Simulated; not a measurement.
**Lattice dynamics of MgO (P6_3mc)**

The cell of MgO (P6_3mc) is at rest. What are its phonons? After the zone centre comes a 3×3×2 q mesh on a 9×9×6 k mesh.

Method: DFT PBEsol, scalar-relativistic, plane waves, PAW; PAW set soft_1.

## 1. Set-up

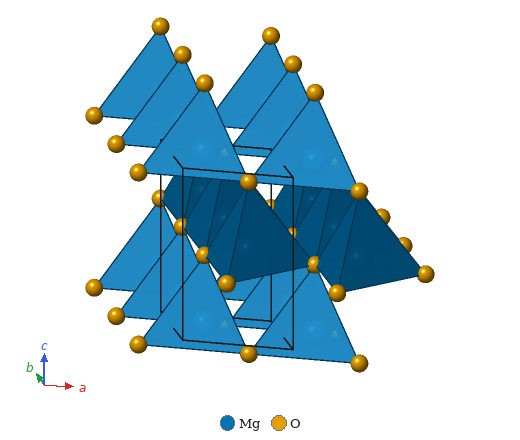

The starting structure, seen slightly off an axis (magnesium blue, oxygen orange). 2×3×1 cells are drawn. Some periodic images of atoms are drawn too.

## 2. Linear response at the zone centre

The cell comes from relaxations at this level that are not shown. The zone centre comes first: it holds the modes that light can see, as far as symmetry allows. The response to a homogeneous field gives the Born charges and the dielectric tensor.

File input.yaml:

```yaml
crystal:
  lattice:
    - [3.3032685815, 0.0, 0.0]
    - [-1.6516342908, 2.8607145071, 0.0]
    - [0.0, 0.0, 5.0201178045]
  atoms:
    - { symbol: Mg, position: [0.3333333333, 0.6666666667, 0.0037098154] }
    - { symbol: Mg, position: [0.6666666667, 0.3333333333, 0.5037098154] }
    - { symbol: O, position: [0.3333333333, 0.6666666667, 0.4008901846] }
    - { symbol: O, position: [0.6666666667, 0.3333333333, 0.9008901846] }
kpoints:
  mp_grid: { grid: [9, 9, 6] }
hamiltonian:
  xc: pbesol
  pseudopotentials: { kind: paw, paw: { folder: soft_1 }, xc_functional: pbe }
scf:
  occupations: { method: fixed }
output:
  eigenvalues: true
phonons:
  method: dfpt
  dielectric: true
  rigid_motions: translations
```

On the command line:

```console
> dft run input.yaml --threads 4 --pin off --max-ram 16384MiB --backend cpu --events-out ev --progress --plain --runs-dir out
```

Numbers of over 12 decimals in the logs are rounded to 6 here.

What it wrote:

```text
Engine: dft, aarch64-unknown-linux-gnu
Pseudopotentials: kind: paw
Pseudopotential: Mg, paw, valence charge 10, recommended cutoff 420 eV (normal), soft_1/Mg.paw
Pseudopotential: O, paw, valence charge 6, recommended cutoff 420 eV (normal), soft_1/O.paw
Functional definition: PBEsol
  exchange = pbesol_x
  correlation = pbesol_c
Crystal: 4 atoms, lattice volume = 47.439 Å³
Basis set: ecut = 420 eV, 929 PW (Γ), exchange–correlation on 48×48×72 points (8 copies of the dense FFT grid, shifted against one another)
Bands: 20, of which v1, the nominal top of the filled ones, is band 16 counted from 1 (15 counted from 0)
Symmetry: 12 space group operations
k-points: 140 of 486 (irreducible under 2 space group operations, time reversal used)
Non-local potential: Mg, projectors of the file, l = 0: 3, l = 1: 2, l = 2: 1
Non-local potential: O, projectors of the file, l = 0: 2, l = 1: 2, l = 2: 1
PAW form: soft (Blöchl's): semilocal exchange-correlation on the pseudo side does not see the compensation charge
PAW frozen core: Mg, regenerated for the run's functional, and the local potential with it (the file was generated under x = pbe(κ = 0.804, μ = 0.219515), c = pbe(β = 0.066725))
PAW frozen core: O, regenerated for the run's functional, and the local potential with it (the file was generated under x = pbe(κ = 0.804, μ = 0.219515), c = pbe(β = 0.066725))
PAW one-centre angular grid: Mg, 110 points (default); XC on 64 Gauss nodes
PAW one-centre angular grid: O, 110 points (default); XC on 64 Gauss nodes
Initial density: superposition of atomic densities (chi_scale 0.1, normalization cell, long waves kept (reshape's long-wave potential 0.00 eV rms))
Initial wavefunctions: pseudopotential atomic-orbital guess
Functional: x = pbesol(κ = 0.804, μ = 0.123457), c = pbesol(β = 0.046)
SCF iter   1: F=—  HF=-4951.596445 eV  |F-HF|=—  |Δ(HF+E_count)|=         —  Δρ=6.73e-2  dr2=1.65e0  ethr=3.10e-3  ⟨swp⟩=4.8  Hψ=12703  notcnv=0  defer=280
preconditioner: auto → Resta (q_TF=auto, 2.555 Å⁻¹)  ε∞=3.3  [insulator: Δε(μ)=3.493 eV  Ē_g=14.155 eV  n_scr=22 (ndim 8)  ℏωp=21.6 eV  f_vac=0.000  ε∞_Penn≈3.3]
SCF iter   2: F=—  HF=-4951.319820 eV  |F-HF|=—  |Δ(HF+E_count)|=   2.77e-1  Δρ=3.55e-2  dr2=5.20e-1  ethr=3.10e-3  ⟨swp⟩=3.0  Hψ=5644  notcnv=0  defer=257
SCF iter   3: F=—  HF=-4951.282455 eV  |F-HF|=—  |Δ(HF+E_count)|=   3.74e-2  Δρ=7.00e-3  dr2=3.37e-2  ethr=1.62e-3  ⟨swp⟩=3.0  Hψ=4921  notcnv=0  defer=264
SCF iter   4: F=—  HF=-4951.282793 eV  |F-HF|=—  |Δ(HF+E_count)|=   3.39e-4  Δρ=4.43e-3  dr2=6.33e-3  ethr=1.05e-4  ⟨swp⟩=2.0  Hψ=4168  notcnv=0  defer=280
SCF iter   5: F=—  HF=-4951.281934 eV  |F-HF|=—  |Δ(HF+E_count)|=   8.60e-4  Δρ=1.08e-3  dr2=3.78e-4  ethr=1.98e-5  ⟨swp⟩=2.0  Hψ=4118  notcnv=0  defer=280
SCF iter   6: F=—  HF=-4951.282399 eV  |F-HF|=—  |Δ(HF+E_count)|=   4.66e-4  Δρ=1.17e-4  dr2=6.04e-6  ethr=1.18e-6  ⟨swp⟩=2.0  Hψ=3920  notcnv=0  defer=280
SCF iter   7: F=—  HF=-4951.282412 eV  |F-HF|=—  |Δ(HF+E_count)|=   1.25e-5  Δρ=1.88e-5  dr2=1.61e-7  ethr=1.89e-8  ⟨swp⟩=2.2  Hψ=3994  notcnv=0  defer=2
SCF iter   8: F=—  HF=-4951.282411 eV  |F-HF|=—  |Δ(HF+E_count)|=   7.97e-7  Δρ=3.67e-6  dr2=5.16e-9  ethr=5.04e-10  ⟨swp⟩=2.1  Hψ=3900  notcnv=0
SCF iter   9: F=—  HF=-4951.282411 eV  |F-HF|=—  |Δ(HF+E_count)|=   2.75e-9  Δρ=5.74e-7  dr2=1.23e-10  ethr=1.61e-11  ⟨swp⟩=2.7  Hψ=4680  notcnv=0
SCF iter  10: F=-4951.282411 eV  HF=-4951.282411 eV  |F-HF|=0.00e0  |Δ(HF+E_count)|=  7.37e-11  Δρ=8.31e-8  dr2=2.98e-12  ethr=1.00e-12  ⟨swp⟩=7.3  Hψ=15412  notcnv=0
SCF 1 converged in 10 iterations: F = -4951.282411 eV  dr2 = 2.98e-12
  greatest PAW one-centre occupation: 1.000 electrons in one spin orbital (limit 2), on the Mg atom at site 0 (counted from 0), in its partial waves of l = 0
NSCF: frozen V_eff on 4 k-points
DFPT response loops at Γ: preconditioner auto → Resta (q_TF=auto, 2.555 Å⁻¹)  ε∞=4.2 (no band partly filled); β = 1.00, the filter's whole step (`scf.mixing.beta` (0.50) is not read by the response loops at its default; to damp them type it under 1.00, their step now; it binds the ground state too); Broyden in place of MSR1
── the response to a field inside a basis, on 10×10×6 k-points: an SCF that follows is theirs, and a resumed run solves both again ──
Bands: 17, of which v1, the nominal top of the filled ones, is band 16 counted from 1 (15 counted from 0)
k-points: 90 of 600 (irreducible under 4 space group operations, time reversal used)
Initial density: handed on by an earlier stage of this run
Initial wavefunctions: pseudopotential atomic-orbital guess (no wavefunctions were taken with the density)
Eigensolver: Dense (90 Hₖ)
SCF iter   1: F=—  HF=-4951.281279 eV  |F-HF|=—  |Δ(HF+E_count)|=         —  Δρ=3.60e-4  dr2=1.06e-5  ethr=1.00e-1
preconditioner: auto → Resta (q_TF=auto, 2.555 Å⁻¹)  ε∞=4.4  [insulator: Δε(μ)=3.691 eV  Ē_g=11.681 eV  n_scr=22 (ndim 8)  ℏωp=21.6 eV  f_vac=0.031  ε∞_Penn≈4.4]
SCF iter   2: F=—  HF=-4951.281281 eV  |F-HF|=—  |Δ(HF+E_count)|=   1.41e-6  Δρ=1.59e-4  dr2=2.92e-6  ethr=3.32e-8
SCF iter   3: F=—  HF=-4951.281282 eV  |F-HF|=—  |Δ(HF+E_count)|=   8.19e-7  Δρ=6.20e-5  dr2=3.09e-7  ethr=9.13e-9
SCF iter   4: F=-4951.281282 eV  HF=-4951.281282 eV  |F-HF|=9.11e-10  |Δ(HF+E_count)|=   1.14e-7  Δρ=2.10e-6  dr2=1.00e-9  ethr=9.64e-10
SCF 1 converged in 4 iterations: F = -4951.281282 eV  dr2 = 1.00e-9
  greatest PAW one-centre occupation: 1.000 electrons in one spin orbital (limit 2), on the Mg atom at site 1 (counted from 0), in its partial waves of l = 0
DFPT response loops at Γ: preconditioner auto → none (the input reference at scf.mixing.eps_inf says where Resta's filter doesn't serve); β = 0.50; Broyden in place of MSR1
SCF converged after 10 iterations
Free energy (F): -4951.282411 eV
Harris-Foulkes:  -4951.282411 eV  (|F-HF|=0.00e0)
Internal energy: -4951.282411 eV  (E = F + TS)
E sigma→0 (E₀):  -4951.282411 eV
Fermi energy:    4.806007 eV
--- Per-component energies (eV) ---
  E_band       = -671.500350
  E_kinetic    = 482.360408
  E_local      = -3914.482027  (includes V_loc(G=0)·N_el)
  E_nonlocal   = 495.735974
  E_hartree    = 1343.299621
  E_xc         = -197.093085
  E_vxc        = -253.747493  (∫ρ·V_xc dr)
  E_paw        = -892.118233  (= ΣΔE_a)
  E_vpaw       = -167.967763  (= ΣTr[D̂ρ^β])
  E_aug_tail   = 0.001337  (compensation charges beyond the density's cutoff)
  E_ewald      = -2269.174707
  E_core_change = 0.188300  (= ΣΔE_core)
  E_smearing   = -0.000000  (= −TS)
  E_closure    = -0.000000  (closes the sum)
  Σ components = -4951.282411   (vs F -4951.282411, Δ=0.00e0)
--- Band table (eV; the first three rows and the last of 140) ---
  k-point 0: bands = [... 12 lower, 4.0805, 4.4054, 4.4054, 4.8060, 8.1656, 13.2006, 14.9574, 18.8469]
  k-point 1: bands = [... 12 lower, 4.1014, 4.3827, 4.3827, 4.4088, 8.6103, 12.7066, 15.4750, 18.8619]
  k-point 2: bands = [... 12 lower, 4.1592, 4.1592, 4.3213, 4.3213, 9.5718, 11.7540, 16.5303, 18.9867]
  k-point 139: bands = [... 12 lower, 3.4094, 3.4094, 4.2948, 4.2948, 12.3305, 12.3305, 15.4417, 15.4417]
--- Phonons (Γ-DFPT): 4 representative perturbations + reference, on 140 of 486 k-points (Σ response iterations 14) ---
  k mesh reduced under 2 symmetry operations, with k and −k counted as one. Each operation leaves every solved perturbation unchanged. A smaller set is not considered because the run solves the response to a homogeneous field
  ASR residual: 7.836e-5 → 0.000e0 eV/Å²; symmetrization residual: 2.730e-5 eV/Å²
  ASR residual per site (eV/Å²): 3.18e-5 3.18e-5 7.84e-5 7.84e-5
  Γ frequencies (cm⁻¹): 0.00 0.00 0.00 190.84 190.84 429.97 431.17 516.87 516.87 517.10 519.75 519.75
  ε∞ (high-frequency dielectric tensor):
        3.025434     0.000000     0.000000
        0.000000     3.025434     0.000000
        0.000000     0.000000     3.135837
  ε⁰ (static dielectric tensor: ions relaxed, cell fixed):
        5.596437     0.000000     0.000000
        0.000000     5.596437     0.000000
        0.000000     0.000000     7.330365
  ε⁰ − ε∞ (ionic part):
        2.571002     0.000000     0.000000
        0.000000     2.571002     0.000000
        0.000000     0.000000     4.194528
  softest optical mode at Γ: 190.84 cm⁻¹; the repairs (sum rule, projections) moved no ω² at Γ by more than (2.63 cm⁻¹)²
  Born effective charges Z* (e; rows j = field, columns β = displacement):
    site 0:
         1.79724    0.00000   -0.00000
         0.00000    1.79724   -0.00000
         0.00000   -0.00000    1.90438
    site 1:
         1.79724    0.00000   -0.00000
         0.00000    1.79724   -0.00000
         0.00000   -0.00000    1.90438
    site 2:
        -1.79724   -0.00000    0.00000
        -0.00000   -1.79724    0.00000
        -0.00000    0.00000   -1.90438
    site 3:
        -1.79724   -0.00000    0.00000
        -0.00000   -1.79724    0.00000
        -0.00000   -0.00000   -1.90438
  Z* charge neutrality: 1.582e-3 e pre-enforcement
  solved inside a basis spanned on kpoints, on 10×10×6 k-points, its susceptibility summed on 14×14×8: ε∞ is read to err by 7.1e-3, Z* by 1.1e-2 e (field_mesh: kpoints solves on kpoints); Z* is corrected for what the basis lacks
  optical modes at Γ without the LO–TO term, one row a degenerate level:
      ω (cm⁻¹)  modes    IR ((D/Å)²/amu)
        190.84      2             0.0000
        429.97      1             0.0000
        431.17      1            17.3445
        516.87      2             0.0000
        517.10      1             0.0000
        519.75      2            30.8954
  optical modes at Γ + LO–TO along q̂ = [1.0000, 0.0000, 0.0000]:
      ω (cm⁻¹)  modes    IR ((D/Å)²/amu)
        190.84      2             0.0000
        429.97      1             0.0000
        431.17      1            17.3445
        516.87      2             0.0000
        517.10      1             0.0000
        519.75      1            15.4477
        706.90      1            15.4477
  optical modes at Γ + LO–TO along q̂ = [0.0000, 1.0000, 0.0000]:
      ω (cm⁻¹)  modes    IR ((D/Å)²/amu)
        190.84      2             0.0000
        429.97      1             0.0000
        431.17      1            17.3445
        516.87      2             0.0000
        517.10      1             0.0000
        519.75      1            15.4477
        706.90      1            15.4477
  optical modes at Γ + LO–TO along q̂ = [0.0000, 0.0000, 1.0000]:
      ω (cm⁻¹)  modes    IR ((D/Å)²/amu)
        190.84      2             0.0000
        429.97      1             0.0000
        516.87      2             0.0000
        517.10      1             0.0000
        519.75      2            30.8954
        659.23      1            17.3445
```

Elapsed: 42 s, on 4 threads of Arm Neoverse V1, shared host; peak memory 0.88 GiB; 2.7 min of CPU time.

In the SCF lines HF is the Harris–Foulkes energy and dr2 the Hartree energy of the density residual, in eV; the loop may stop once dr2 is under the threshold and the program's other checks hold. Hψ counts applications of the Hamiltonian.

This step gave:

```
gap on the k-mesh                                       : 3.360 eV
volume per atom                                         : 11.86 Å³
sum-rule residual before enforcement                    : 7.84e-5 eV/Å²
miss of the charge sum rule                             : 0.001582 e
estimated error of the dielectric tensor                : 0.007094
estimated error of the Born charges                     : 0.01105 e
point group                                             : 6mm
highest optical mode at the zone centre (no LO-TO term) : 519.8 cm⁻¹
lowest optical zone-centre mode                         : 190.8 cm⁻¹
mean high-frequency dielectric constant                 : 3.062
largest Born charge (third of the trace)                : 1.833 e
mean static dielectric constant                         : 6.174
top of the zone-centre spectrum with the field          : 706.9 cm⁻¹
```

Without the LO-TO term. Patterns of degenerate modes are one choice out of their space. Modes at Γ, with each element's share of the kinetic energy:

```
mode  frequency (cm⁻¹)  symmetry  Mg %  O %
   1               0.0  acoustic    60   40
   2               0.0  acoustic    60   40
   3               0.0  acoustic    60   40
   4             190.8        E2    64   36
   5             190.8        E2    64   36
   6             430.0        B1   100    0
   7             431.2        A1    40   60
   8             516.9        E2    36   64
   9             516.9        E2    36   64
  10             517.1        B1     0  100
  11             519.8        E1    40   60
  12             519.8        E1    40   60
```

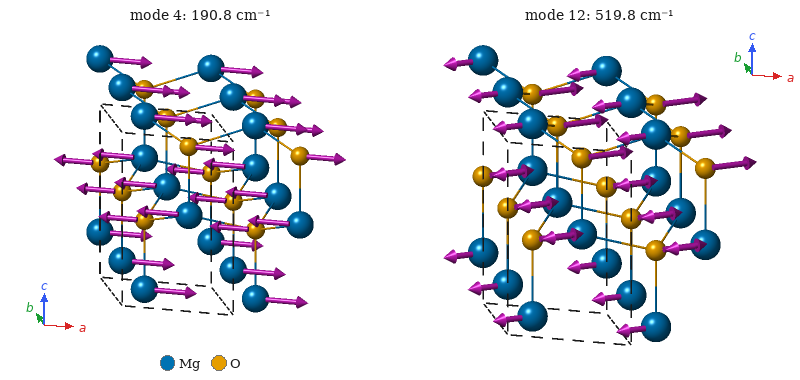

Displacement patterns of modes 4 and 12 at Γ; arrows are exaggerated. 2×3×1 cells are drawn. Some periodic images of atoms are drawn too.

Optical modes at the zone centre, without and with the macroscopic field of the longitudinal modes; each column is sorted by frequency, so a row need not hold one and the same mode. Modes with and without the field, by row:

```
rank among optical modes  no field (cm⁻¹)  q along (1, 0, 0) (cm⁻¹)  q along (0, 0, 1) (cm⁻¹)
                       1            190.8                     190.8                     190.8
                       2            190.8                     190.8                     190.8
                       3              430                       430                       430
                       4            431.2                     431.2                     516.9
                       5            516.9                     516.9                     516.9
                       6            516.9                     516.9                     517.1
                       7            517.1                     517.1                     519.8
                       8            519.8                     519.8                     519.8
                       9            519.8                     706.9                     659.2
```

Born charge (rows field, columns displacement) (e), principal values of the symmetric part by kind of site:

```
atom  atoms with these values    low  middle   high   mean
 Mg1                        2   1.80    1.80   1.90   1.83
  O3                        2  -1.90   -1.80  -1.80  -1.83
```

In full for Mg1:

```
1.80 0.00 0.00
0.00 1.80 0.00
0.00 0.00 1.90
```

High-frequency dielectric tensor:

```
3.03 0.00 0.00
0.00 3.03 0.00
0.00 0.00 3.14
```

Static dielectric tensor (ions relaxed, fixed cell):

```
5.60 0.00 0.00
0.00 5.60 0.00
0.00 0.00 7.33
```

Transverse modes. Infrared lines, with heights relative to the strongest:

```
position (cm⁻¹)  lines merged  relative intensity
            191             1                 0.0
            430             1                 0.0
            431             1                  56
            517             2                 0.0
            520             1                 100
```

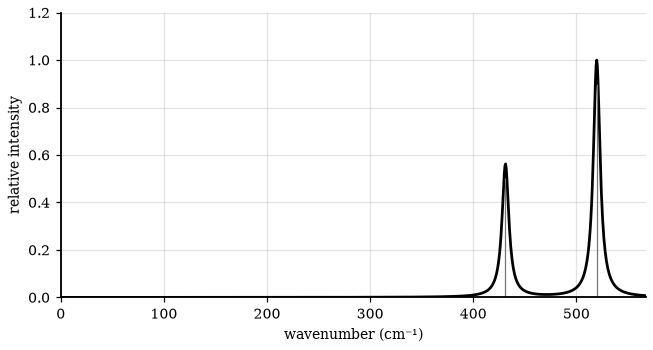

The infrared spectrum, broadened with Lorentzians of width 8 cm⁻¹; bars mark the lines.

Before it was imposed, the acoustic sum rule was missed by 7.8e-5 eV/Å² and the charge sum rule by 0.0016 e. Small misses are needed for a sound result but don't prove that mesh and cutoff are converged. The lowest optical mode is real, 191 cm⁻¹.

[end of part 1 of 2]

[Logs are printed without paths, hosts, clocks, repeated set-up lines and the standing remarks that a program may print on its own settings, such as how far it seeks lower states.]

[Hosts, paths, dates, database ids (printed as entryN), source tags and the programs' standing remarks are cut or masked in the printed files.]
